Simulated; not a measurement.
# The crystal structure of Al₂PH₃O₇

Al₂PH₃O₇, monoclinic, space group C2/m (No. 12); a = 13.203 Å, b = 8.032 Å, c = 5.042 Å and β = 112.4°. The picture shows the structure after relaxing cell and atoms with PBEsol.

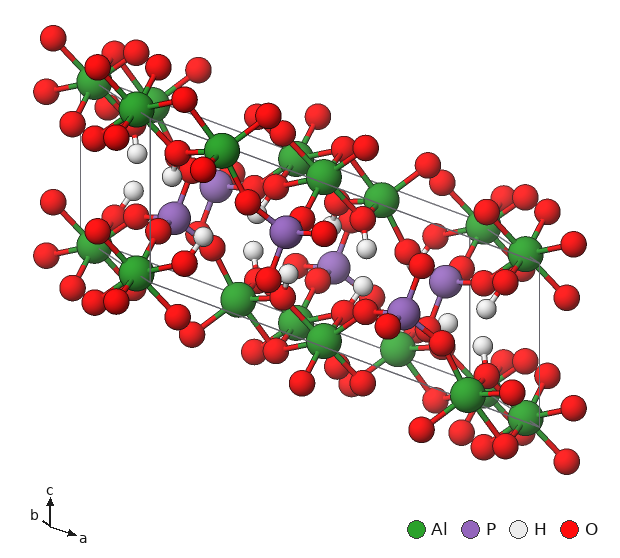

The frame is the conventional cell. Atoms beyond the cell are drawn where they complete the neighbours of those inside.

Of the 8 Al atoms in the cell, 4 have six O neighbours, four at 1.85–1.87 Å and two at 1.99 Å. The other 4 have five O neighbours, four at 1.77–1.82 Å and one at 2.01 Å, at the corners of a distorted trigonal bipyramid. Around each P lie four O, at the corners of a tetrahedron, 1.53–1.55 Å away. Each H has one O neighbour, 0.98–0.99 Å away. No two PO₄ tetrahedra have an atom in common. The bonds link all atoms into one three-dimensional net.

With 4 formula units in a cell of 494.3 Å³ the density is 2.69 g/cm³. The run says nothing on whether this crystal structure is the stable one.

Cost of the run (cell relaxation, PBEsol, Al2PH3O7, 26 atoms, k-mesh 4×4×6, cutoff 420 eV): 8.2 min of wall time on 1 thread of Arm Neoverse V2, shared host.
